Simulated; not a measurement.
# Charge state +1 of Zn_Ga in GaN (P6_3mc)

One charge state (+1) of a substitutional impurity in GaN (P6_3mc), run in a cell of 72 host atoms with 1 Ga taken out and 1 Zn put in.

Method: plane-wave PAW DFT, r2SCAN; relaxation and single points of a defect supercell at fixed charge in a uniform background.

## 1. Starting point

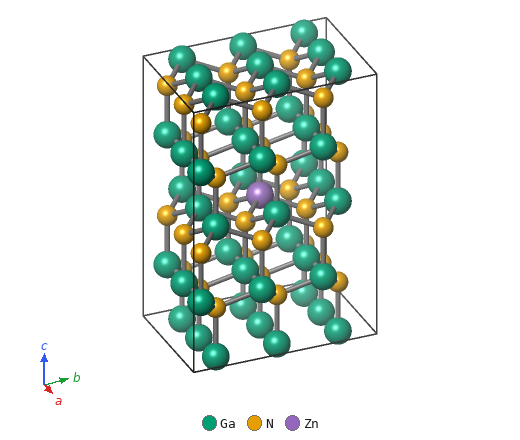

Start, viewed slightly off an axis; gallium teal, nitrogen orange, zinc purple. Some periodic images of atoms are drawn too.

The cell holds 72 atoms: 35 Ga, 36 N and 1 Zn. Its edges and angles: a = 9.550 Å, b = 9.550 Å, c = 10.368 Å, α = 90.0°, β = 90.0°, γ = 120.0°. It derives from GaN (space group P6_3mc). Nearest the centre at fractional (0.444, 0.556, 0.500): Zn34 at 0.00 Å, N11 at 1.95 Å, N43 at 1.95 Å, N35 at 1.95 Å, N40 at 1.95 Å, Ga9 at 3.18 Å, Ga13 at 3.18 Å, Ga41 at 3.18 Å. The cell carries charge +1.

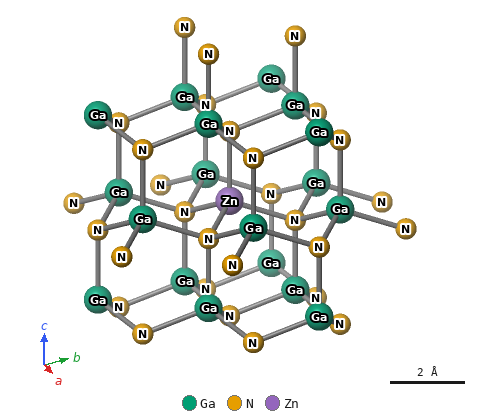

The atoms within 5 Å of the centre.

Structure file:

```xyz
72
Lattice="9.5498 0.0000 0.0000 -4.7749 8.2704 0.0000 0.0000 0.0000 10.3677" Properties=species:S:1:pos:R:3 pbc="T T T"
Ga    1.5916    0.9189    2.5873
Ga    0.0000    1.8379    5.1792
N     1.5916    0.9189    4.5405
N     0.0000    1.8379    1.9486
Ga    1.5916    0.9189    7.7711
Ga    0.0000    1.8379   10.3630
N     1.5916    0.9189    9.7243
N     0.0000    1.8379    7.1324
Ga    0.0000    3.6757    2.5873
Ga   -1.5916    4.5947    5.1792
N     0.0000    3.6757    4.5405
N    -1.5916    4.5947    1.9486
Ga    0.0000    3.6757    7.7711
Ga   -1.5916    4.5947   10.3630
N     0.0000    3.6757    9.7243
N    -1.5916    4.5947    7.1324
Ga   -1.5916    6.4325    2.5873
Ga   -3.1833    7.3515    5.1792
N    -1.5916    6.4325    4.5405
N    -3.1833    7.3515    1.9486
Ga   -1.5916    6.4325    7.7711
Ga   -3.1833    7.3515   10.3630
N    -1.5916    6.4325    9.7243
N    -3.1833    7.3515    7.1324
Ga    4.7749    0.9189    2.5873
Ga    3.1833    1.8379    5.1792
N     4.7749    0.9189    4.5405
N     3.1833    1.8379    1.9486
Ga    4.7749    0.9189    7.7711
Ga    3.1833    1.8379   10.3630
N     4.7749    0.9189    9.7243
N     3.1833    1.8379    7.1324
Ga    3.1833    3.6757    2.5873
Zn    1.5916    4.5947    5.1792
N     3.1833    3.6757    4.5405
N     1.5916    4.5947    1.9486
Ga    3.1833    3.6757    7.7711
Ga    1.5916    4.5947   10.3630
N     3.1833    3.6757    9.7243
N     1.5916    4.5947    7.1324
Ga    1.5916    6.4325    2.5873
Ga    0.0000    7.3515    5.1792
N     1.5916    6.4325    4.5405
N     0.0000    7.3515    1.9486
Ga    1.5916    6.4325    7.7711
Ga    0.0000    7.3515   10.3630
N     1.5916    6.4325    9.7243
N     0.0000    7.3515    7.1324
Ga    7.9582    0.9189    2.5873
Ga    6.3665    1.8379    5.1792
N     7.9582    0.9189    4.5405
N     6.3665    1.8379    1.9486
Ga    7.9582    0.9189    7.7711
Ga    6.3665    1.8379   10.3630
N     7.9582    0.9189    9.7243
N     6.3665    1.8379    7.1324
Ga    6.3665    3.6757    2.5873
Ga    4.7749    4.5947    5.1792
N     6.3665    3.6757    4.5405
N     4.7749    4.5947    1.9486
Ga    6.3665    3.6757    7.7711
Ga    4.7749    4.5947   10.3630
N     6.3665    3.6757    9.7243
N     4.7749    4.5947    7.1324
Ga    4.7749    6.4325    2.5873
Ga    3.1833    7.3515    5.1792
N     4.7749    6.4325    4.5405
N     3.1833    7.3515    1.9486
Ga    4.7749    6.4325    7.7711
Ga    3.1833    7.3515   10.3630
N     4.7749    6.4325    9.7243
N     3.1833    7.3515    7.1324
```

Known beforehand: the electronic dielectric constant, (5.83, 5.83, 6.02), and the static one, (10.10, 10.10, 11.19), computed on the host (DFPT, PBEsol, on the r2SCAN cell), and a cell off the functional's own equilibrium shifts the ionic part.

The cell's shortest repeat is 9.5 Å.

The run is spin-polarised, with the moment locked to 2 μB.

## 2. Relaxation, r2SCAN

Each atom starts 0.05 Å or so off its site in a random direction: a symmetric start keeps its symmetry, and would miss off-centre moves and Jahn–Teller distortions. Forces are taken at one point at (¼, ¼, ¼). The cell holds 1 electron fewer than the neutral one, with a uniform background that keeps it neutral on the whole. The moment is locked at 2 μB to get this spin state; other moments, where tried, are runs of their own.

qp1_M2.relax/input.yaml reads:

```yaml
crystal:
  lattice:
    - [3.18327254, 0.0, 0.0]
    - [-1.59163627, 2.75679489, 0.0]
    - [0.0, 0.0, 5.18383161]
  atoms:
    - { symbol: Ga, position: [0.66666667, 0.33333333, 0.49910624] }
    - { symbol: Ga, position: [0.33333333, 0.66666667, 0.99910624] }
    - { symbol: "N", position: [0.66666667, 0.33333333, 0.87589376] }
    - { symbol: "N", position: [0.33333333, 0.66666667, 0.37589376] }
  supercell: [3, 3, 2]
  defects: [{ substitution: { at: 33, symbol: Zn } }]
total_charge: 1
basis:
  ecutwfc: 500
  xc_grid: 2
hamiltonian:
  xc: r2scan
  pseudopotentials: { kind: paw, paw: { folder: soft_1 } }
kpoints:
  mp_grid: { grid: [1, 1, 1], shift: [0.25, 0.25, 0.25] }
magnetization:
  spin_polarized: true
  initial_magnetization: 2
  spin_locking: { lock_magnetization: hard }
scf:
  occupations: { method: fixed }
  max_iter: 60
output:
  forces: true
  charged_corrections: { epsilon: [5.83, 5.83, 6.02], static_epsilon: [10.1, 10.1, 11.19] }
relax:
  f_tol: 0.02
  max_steps: 80
  random_displacement: { amplitude: 0.05, seed: 9771 }
checkpoint:
  write: "../qp1_M2.relax.run"
  compress: false
  write_wavefunctions: true
  write_every: 100000
```

Run with:

```sh
dft run input.yaml --threads 4 --pin off --max-ram 15073MiB --backend cpu --events-out ev --progress --plain --runs-dir out
```

Numbers of over 12 decimals in the logs are rounded to 6 here.

What it wrote:

```text
[... repeated set-up lines and file paths are left out, and long positions are rounded to six places ...]
Warning: This run holds its total moment fixed (magnetization.spin_locking.lock_magnetization: hard) and mixes its density by anderson or broyden (scf.mixing.algorithm, typed or taken by auto). [...]
Engine: dft, aarch64-unknown-linux-gnu
Pseudopotentials: kind: paw
Pseudopotential: Ga, paw, valence charge 13, recommended cutoff 500 eV (meta_gga), soft_1/Ga.paw
Pseudopotential: N, paw, valence charge 5, recommended cutoff 500 eV (meta_gga), soft_1/N.paw
Pseudopotential: Zn, paw, valence charge 12, recommended cutoff 500 eV (meta_gga), soft_1/Zn.paw
Functional definition: r2SCAN
  parameter k0 = 0.174
  parameter k1 = 0.065
  parameter a1 = 4.9479
  exchange = r2scan_x(k0 = k0, k1 = k1, a1 = a1)
  correlation = r2scan_c
Crystal: 72 atoms, lattice volume = 818.845 Å³
Basis set: ecut = 500 eV, 20899 PW (Γ), exchange–correlation on 144×144×160 points (8 copies of the dense FFT grid, shifted against one another)
Bands: 396, of which v1, the nominal top of the filled ones, is band 323 counted from 1 (322 counted from 0)
Symmetry: 1 space group operations
k-points: 1
Non-local potential: Ga, projectors of the file, l = 0: 2, l = 1: 2, l = 2: 3, l = 3: 1
Non-local potential: N, projectors of the file, l = 0: 2, l = 1: 2, l = 2: 1
Non-local potential: Zn, projectors of the file, l = 0: 2, l = 1: 2, l = 2: 3, l = 3: 1
PAW form: soft (Blöchl's): semilocal exchange-correlation on the pseudo side does not see the compensation charge
PAW frozen core: Ga, regenerated for the run's functional (the file was generated under x = pbe(κ = 0.804, μ = 0.219515), c = pbe(β = 0.066725))
PAW frozen core: N, regenerated for the run's functional (the file was generated under x = pbe(κ = 0.804, μ = 0.219515), c = pbe(β = 0.066725))
PAW frozen core: Zn, regenerated for the run's functional (the file was generated under x = pbe(κ = 0.804, μ = 0.219515), c = pbe(β = 0.066725))
PAW one-centre angular grid: Ga, 590 points (default); XC on 160 Gauss nodes
PAW one-centre angular grid: N, 302 points (default); XC on 160 Gauss nodes
PAW one-centre angular grid: Zn, 590 points (default); XC on 160 Gauss nodes
Initial density: superposition of atomic densities (chi_scale 0.1, normalization cell, long waves kept (reshape's long-wave potential 0.06 eV rms))
Starting moments: Σ|m| = 2 μB on 72 of 72 sites
Initial wavefunctions: pseudopotential atomic-orbital guess
Functional: x = r2scan, c = r2scan; τ floored in thin density (d = 2e-4 eV/Å³)
SCF iter   1: F=—  HF=-149909.277581 eV  |F-HF|=—  |Δ(HF+E_count)|=         —  Δρ=5.99e-2 (↑5.85e-2 ↓5.99e-2)  dr2=8.71e1  dr2_τ=2.44e0  dr2_m=2.89e-1  M=2.000 μB ∫|m|=2.078 μB  β_m=1.20  ethr=3.10e-3  ⟨swp⟩=4.0  Hψ=2092  notcnv=0  defer=136
preconditioner: auto → Resta (q_TF=auto, 2.623 Å⁻¹)  ε∞=4.4  [insulator: Δε(μ)=0.233 eV  Ē_g=17.779 eV  n_scr=236 (ndim 8)  ℏωp=33.0 eV  f_vac=0.000  ε∞_Penn≈4.4]
spin=Collinear: Resta preconditioning applied to the charge; magnetization (m = ρ↑ − ρ↓) channel mixes plain (no charge-response kernel on spin).
SCF iter   2: F=—  HF=-149894.393335 eV  |F-HF|=—  |Δ(HF+E_count)|=    1.49e1  Δρ=3.80e-2 (↑3.80e-2 ↓3.72e-2)  dr2=3.17e1  dr2_τ=1.23e-1  dr2_m=8.68e-3  M=2.000 μB ∫|m|=2.340 μB  β_m=1.20  ethr=3.10e-3  ⟨swp⟩=2.0  Hψ=1505  notcnv=0  defer=140  κ⁻¹=1.0e0(r=1)
SCF iter   3: F=—  HF=-149891.665041 eV  |F-HF|=—  |Δ(HF+E_count)|=    2.73e0  Δρ=1.73e-2 (↑1.64e-2 ↓1.73e-2)  dr2=5.14e0  dr2_τ=3.12e-2  dr2_m=1.49e-2  M=2.000 μB ∫|m|=2.414 μB  β_m=1.20  ethr=3.10e-3  ⟨swp⟩=2.0  Hψ=1302  notcnv=0  defer=136  κ⁻¹=8.2e-2(r=2)
SCF iter   4: F=—  HF=-149891.497281 eV  |F-HF|=—  |Δ(HF+E_count)|=   1.68e-1  Δρ=9.42e-3 (↑9.42e-3 ↓9.14e-3)  dr2=1.63e0  dr2_τ=1.58e-2  dr2_m=1.07e-3  M=2.000 μB ∫|m|=2.379 μB  β_m=1.20  ethr=7.96e-4  ⟨swp⟩=2.0  Hψ=875  notcnv=0  defer=138  κ⁻¹=1.3e-2(r=3)
SCF iter   5: F=—  HF=-149891.396738 eV  |F-HF|=—  |Δ(HF+E_count)|=   1.01e-1  Δρ=3.00e-3 (↑2.59e-3 ↓3.00e-3)  dr2=2.03e-1  dr2_τ=1.63e-3  dr2_m=5.76e-3  M=2.000 μB ∫|m|=2.359 μB  β_m=1.20  ethr=2.53e-4  ⟨swp⟩=3.0  Hψ=1302  notcnv=0  defer=141  κ⁻¹=1.1e-3(r=4)
SCF iter   6: F=—  HF=-149891.426066 eV  |F-HF|=—  |Δ(HF+E_count)|=   2.93e-2  Δρ=1.96e-3 (↑1.83e-3 ↓1.96e-3)  dr2=6.51e-2  dr2_τ=6.98e-4  dr2_m=1.51e-3  M=2.000 μB ∫|m|=2.350 μB  β_m=1.20  ethr=3.14e-5  ⟨swp⟩=2.0  Hψ=1252  notcnv=0  defer=142  κ⁻¹=1.0e-3(r=5)
SCF iter   7: F=—  HF=-149891.455818 eV  |F-HF|=—  |Δ(HF+E_count)|=   2.98e-2  Δρ=1.42e-3 (↑1.38e-3 ↓1.42e-3)  dr2=3.00e-2  dr2_τ=1.97e-4  dr2_m=3.90e-4  M=2.000 μB ∫|m|=2.356 μB  β_m=1.20  ethr=1.01e-5  ⟨swp⟩=3.0  Hψ=1282  notcnv=0  defer=142  κ⁻¹=2.2e-4(r=6)
SCF iter   8: F=—  HF=-149891.466312 eV  |F-HF|=—  |Δ(HF+E_count)|=   1.05e-2  Δρ=8.88e-4 (↑8.50e-4 ↓8.88e-4)  dr2=1.10e-2  dr2_τ=6.51e-5  dr2_m=1.07e-4  M=2.000 μB ∫|m|=2.363 μB  β_m=1.20  ethr=4.64e-6  ⟨swp⟩=2.0  Hψ=1250  notcnv=0  defer=142  κ⁻¹=1.2e-4(r=7)
SCF iter   9: F=—  HF=-149891.469554 eV  |F-HF|=—  |Δ(HF+E_count)|=   3.24e-3  Δρ=1.64e-4 (↑1.50e-4 ↓1.64e-4)  dr2=4.22e-4  dr2_τ=5.81e-6  dr2_m=1.61e-5  M=2.000 μB ∫|m|=2.365 μB  β_m=1.20  ethr=1.71e-6  ⟨swp⟩=2.5  Hψ=1308  notcnv=0  defer=142  κ⁻¹=1.1e-5(r=8)
SCF iter  10: F=—  HF=-149891.470471 eV  |F-HF|=—  |Δ(HF+E_count)|=   9.17e-4  Δρ=1.09e-4 (↑1.08e-4 ↓1.09e-4)  dr2=1.63e-4  dr2_τ=1.78e-6  dr2_m=7.83e-7  M=2.000 μB ∫|m|=2.363 μB  β_m=1.20  ethr=6.53e-8  ⟨swp⟩=2.5  Hψ=1413  notcnv=0  defer=132  κ⁻¹=5.3e-6(r=8)
SCF iter  11: F=—  HF=-149891.470876 eV  |F-HF|=—  |Δ(HF+E_count)|=   4.04e-4  Δρ=6.19e-5 (↑6.18e-5 ↓6.19e-5)  dr2=4.55e-5  dr2_τ=5.12e-7  dr2_m=3.39e-7  M=2.000 μB ∫|m|=2.361 μB  β_m=1.20  ethr=2.52e-8  ⟨swp⟩=2.0  Hψ=1301  notcnv=0  defer=132  κ⁻¹=3.9e-6(r=8)
SCF iter  12: F=—  HF=-149891.471018 eV  |F-HF|=—  |Δ(HF+E_count)|=   1.43e-4  Δρ=3.46e-5 (↑3.25e-5 ↓3.46e-5)  dr2=1.53e-5  dr2_τ=1.90e-7  dr2_m=1.86e-7  M=2.000 μB ∫|m|=2.361 μB  β_m=1.20  ethr=7.04e-9  ⟨swp⟩=2.0  Hψ=1306  notcnv=0  defer=132  κ⁻¹=3.4e-6(r=8)
SCF iter  13: F=-149891.471059 eV  HF=-149891.471058 eV  |F-HF|=8.19e-7  |Δ(HF+E_count)|=   3.95e-5  Δρ=1.73e-5 (↑1.73e-5 ↓1.69e-5)  dr2=5.66e-6  dr2_τ=3.83e-8  dr2_m=4.41e-8  M=2.000 μB ∫|m|=2.361 μB  ethr=1.55e-9  ⟨swp⟩=3.0  Hψ=2092  notcnv=0
SCF 1 converged in 13 iterations: F = -149891.471059 eV  dr2 = 5.66e-6
  greatest PAW one-centre occupation: 0.994 electrons in one spin orbital (limit 2), on the Ga atom at site 65 (counted from 0), in its partial waves of l = 2
relax step   1: F+E_penalty+E_count = -149891.47105870 eV  Δ(F+E_penalty+E_count) = +0.000e0 eV  max|allowed force component| = 2.048e0 eV/Å  Δτ_max = 0.0000 Å  (13 SCF iters, dr2 threshold 1.00e-5 eV, accepted)
[... the SCF cycles and remarks between the steps are left out from here to the last step ...]
relax step   2: F+E_penalty+E_count = -149893.03295432 eV  Δ(F+E_penalty+E_count) = -1.562e0 eV  max|allowed force component| = 1.180e0 eV/Å  Δτ_max = 0.0531 Å  (8 SCF iters, dr2 threshold 1.00e-4 eV, accepted)
relax step   3: F+E_penalty+E_count = -149893.45744556 eV  Δ(F+E_penalty+E_count) = -4.245e-1 eV  max|allowed force component| = 8.953e-1 eV/Å  Δτ_max = 0.2000 Å  (9 SCF iters, dr2 threshold 8.70e-5 eV, accepted)
relax step   4: F+E_penalty+E_count = -149893.56410978 eV  Δ(F+E_penalty+E_count) = -1.067e-1 eV  max|allowed force component| = 2.513e-1 eV/Å  Δτ_max = 0.1948 Å  (9 SCF iters, dr2 threshold 1.00e-4 eV, accepted)
relax step   5: F+E_penalty+E_count = -149893.56844921 eV  Δ(F+E_penalty+E_count) = -4.339e-3 eV  max|allowed force component| = 1.345e-1 eV/Å  Δτ_max = 0.0409 Å  (9 SCF iters, dr2 threshold 4.98e-6 eV, accepted)
relax step   6: F+E_penalty+E_count = -149893.57210538 eV  Δ(F+E_penalty+E_count) = -3.656e-3 eV  max|allowed force component| = 1.284e-2 eV/Å  Δτ_max = 0.0140 Å  (9 SCF iters, dr2 threshold 1.43e-6 eV, accepted)
iter 1 solved again at ethr=1.58e-11 eV; its pass at ethr=3.10e-3 eV (dr2=1.02e-7 eV) is discarded
SCF iter   1: F=—  HF=-149893.572105 eV  |F-HF|=—  |Δ(HF+E_count)|=         —  Δρ=2.24e-6 (↑1.85e-6 ↓2.24e-6)  dr2=1.02e-7  dr2_τ=1.02e-9  dr2_m=3.75e-9  M=2.000 μB ∫|m|=2.388 μB  β_m=1.20  ethr=1.58e-11  ⟨swp⟩=1.0  Hψ=2002  notcnv=0  defer=132
SCF iter   2: F=-149893.572105 eV  HF=-149893.572105 eV  |F-HF|=1.19e-7  |Δ(HF+E_count)|=   1.17e-7  Δρ=1.41e-6 (↑1.40e-6 ↓1.41e-6)  dr2=4.74e-8  dr2_τ=3.23e-10  dr2_m=1.33e-10  M=2.000 μB ∫|m|=2.388 μB  ethr=1.55e-11  ⟨swp⟩=1.0  Hψ=2069  notcnv=0
SCF 7 converged in 2 iterations: F = -149893.572105 eV  dr2 = 4.74e-8
relax step   7: F+E_penalty+E_count = -149893.57210542 eV  Δ(F+E_penalty+E_count) = -4.386e-8 eV  max|allowed force component| = 1.289e-2 eV/Å  Δτ_max = 0.0000 Å  (2 SCF iters, accepted)
NSCF: frozen V_eff on 1 k-points
the band table was solved once a step of the walk had ended and its energy, with any forces and stress, was formed, with the checks that follow a solve (2957 applications of the Hamiltonian). They found nothing against the state; [...]
iter 1 solved again at ethr=7.32e-12 eV; its pass at ethr=3.10e-3 eV (dr2=4.73e-8 eV) is discarded
SCF iter   1: F=—  HF=-149893.572105 eV  |F-HF|=—  |Δ(HF+E_count)|=         —  Δρ=1.41e-6 (↑1.40e-6 ↓1.41e-6)  dr2=4.74e-8  dr2_τ=3.23e-10  dr2_m=1.34e-10  M=2.000 μB ∫|m|=2.388 μB  β_m=1.20  ethr=7.32e-12  ⟨swp⟩=1.0  Hψ=2202  notcnv=0
SCF iter   2: F=-149893.572105 eV  HF=-149893.572105 eV  |F-HF|=6.91e-8  |Δ(HF+E_count)|=   6.52e-8  Δρ=1.11e-6 (↑1.11e-6 ↓1.10e-6)  dr2=2.63e-8  dr2_τ=1.64e-10  dr2_m=4.85e-11  M=2.000 μB ∫|m|=2.388 μB  ethr=7.32e-12  ⟨swp⟩=2.0  Hψ=1446  notcnv=0
SCF 8 converged in 2 iterations: F = -149893.572105 eV  dr2 = 2.63e-8
NSCF: frozen V_eff on 1 k-points
the band table was solved once a step of the walk had ended and its energy, with any forces and stress, was formed, with the checks that follow a solve (2238 applications of the Hamiltonian). They found nothing against the state; [...]
SCF converged after 2 iterations
Stability not checked: this state was not tested for a lower state beside it, because the mixer in use, unlike msr1, does not test its closes by its own steps (another_mixer; see scf.mixing.algorithm and scf.lower_state_search)
Magnetization: 2.0000 μB (324.0000 up, 322.0000 down)
Absolute magnetization: 2.3915 μB (∫|ρ↑−ρ↓|, with the PAW one-centre terms)
Spin contamination: 0.0068 ħ² per cell (⟨S²⟩ above its minimum at these occupations)
Per-site moments (μB) at R_I (Å): [(0.000580924, 0.801736), (0.00131582, 0.791763), (0.029471, 0.799251), [... 69 left out ...]
Free energy (F): -149893.572105 eV
Harris-Foulkes:  -149893.572105 eV  (|F-HF|=6.91e-8)
Internal energy: -149893.572105 eV  (E = F + TS)
E sigma→0 (E₀):  -149893.572105 eV
Fermi energy:    9.055990 (↑ 9.055990, ↓ 8.985478) eV
--- Per-component energies (eV) ---
  E_band       = -508.605223
  E_kinetic    = 8670.177524
  E_local      = -51606.077822  (includes V_loc(G=0)·N_el)
  E_nonlocal   = -996.236006
  E_hartree    = 32221.753814
  E_xc         = -4172.245894
  E_vxc        = -5019.260782  (∫ρ·V_xc dr)
  E_paw        = -76990.900003  (= ΣΔE_a)
  E_vpaw       = -16274.526311  (= ΣTr[D̂ρ^β])
  E_aug_tail   = 0.000909  (compensation charges beyond the density's cutoff)
  E_vtau       = 273.809957  (kinetic-family band-sum trace: ∫τ·v_τ [+ j·A + Jᵃ·Aᵃ] dr)
  E_ewald      = -56995.940391
  E_core_change = -24.104237  (= ΣΔE_core)
  E_smearing   = -0.000000  (= −TS)
  E_closure    = -0.000000  (closes the sum)
  E_deformation_potential = 18.011644  (in the stress; not in F)
  Σ components = -149893.572105   (vs F -149893.572105, Δ=0.00e0)
--- Forces (eV/Å), atoms counted from 1 ---
  atom   1  Ga    -0.00239802     0.00255321    -0.00402894
  atom   2  Ga    -0.00020283     0.00083047     0.00260663
  [... 6 atoms left out ...]
  atom   9  Ga    -0.00349391     0.00147579     0.00522742
  [... 1 atom left out ...]
  atom  11  N      0.00563684     0.01210897    -0.00279083
  [... 1 atom left out ...]
  atom  13  Ga     0.00081671     0.00168902     0.00110392
  [... 19 atoms left out ...]
  atom  33  Ga    -0.00761330     0.00410718     0.00774883
  atom  34  Zn    -0.00324382    -0.01292829     0.00258880
  atom  35  N     -0.00385548     0.00638329    -0.00460085
  [... 4 atoms left out ...]
  atom  40  N     -0.00036397     0.00350984    -0.00597317
  atom  41  Ga    -0.00304914    -0.00016943     0.00308670
  [... 1 atom left out ...]
  atom  43  N     -0.00275084    -0.00182935    -0.00352729
  [... 1 atom left out ...]
  atom  45  Ga    -0.00051260    -0.00264684     0.00165601
  [... 27 atoms left out ...]
  max |Σ_I F_I| component: 1.18e-2 eV/Å
--- Charged-cell corrections in eV (Makov–Payne, q = +1.000 e, ε = [10.100, 10.100, 11.190]) ---
  F (periodic)     = -149893.572105  (uncorrected; the corrections below are reported, never added to it)
  E_corr1          = +0.209877  (monopole, q²α_M/2ε̄L, of the cell on which ε is isotropic)
  F Makov-Payne    = -149893.362228  (F + E_corr1; no measured alignment; for a localised charge, not one spread in a band: unchecked)
  no potential alignment in this run, which stands beside a crystal: run the host's input off dft write-host-input, and read the two finished runs by dft place-levels (neither reads a slab, a wire or a sheet, whose cell leaves a vacuum)
--- Band table (eV) ---
  k-point 0 ↑: bands = ["-7.2029", "-7.0028", "-6.9776", "-6.9160", [... 388 left out ...] "18.4730", "18.5816", "18.6703", "18.8853"]
  k-point 0 ↓: bands = ["-7.1449", "-6.9498", "-6.9127", "-6.8545", [... 388 left out ...] "18.5166", "18.6349", "18.7407", "18.9020"]
--- Relaxed structure (7 steps of the walk, 7 accepted, 0 SCFs on fresh bases) ---
  F+E_penalty+E_count = -149893.57210542 eV   max|allowed force component| = 1.289e-2 eV/Å
  atoms:
    - { symbol: Ga, position: [0.222341, 0.110538, 0.248961] }
    - { symbol: Ga, position: [0.110487, 0.222341, 0.499097] }
    [... 6 atoms left out ...]
    - { symbol: Ga, position: [0.221506, 0.442876, 0.249425] }
    [... 1 atom left out ...]
    - { symbol: N, position: [0.216153, 0.440615, 0.436268] }
    [... 1 atom left out ...]
    - { symbol: Ga, position: [0.221613, 0.443463, 0.748633] }
    [... 19 atoms left out ...]
    - { symbol: Ga, position: [0.555626, 0.443575, 0.248401] }
    - { symbol: Zn, position: [0.442249, 0.557054, 0.498728] }
    - { symbol: N, position: [0.558746, 0.441527, 0.436021] }
    [... 4 atoms left out ...]
    - { symbol: N, position: [0.445505, 0.556487, 0.693548] }
    - { symbol: Ga, position: [0.556496, 0.777187, 0.249458] }
    [... 1 atom left out ...]
    - { symbol: N, position: [0.559763, 0.784560, 0.437037] }
    [... 1 atom left out ...]
    - { symbol: Ga, position: [0.557403, 0.779023, 0.749548] }
    [... 27 atoms left out ...]
```

The job ended after 7.4 min (4 threads of Arm Neoverse V2, shared host; peak memory 5 GiB; 29 min of CPU time).

[end of part 1 of 2]

[Logs are printed without paths, hosts, clocks, repeated set-up lines and the standing remarks that a program may print on its own settings, such as how far it seeks lower states.]

[Hosts, paths, dates, database ids (printed as entryN), source tags and the programs' standing remarks are cut or masked in the printed files.]

[A defect's name tells the site on which it was built; relaxed atoms can leave that site.]

[For some hosts the program warned that the k-mesh of the response run may be too coarse for force constants and the static dielectric constant; such warnings are not shown here.]
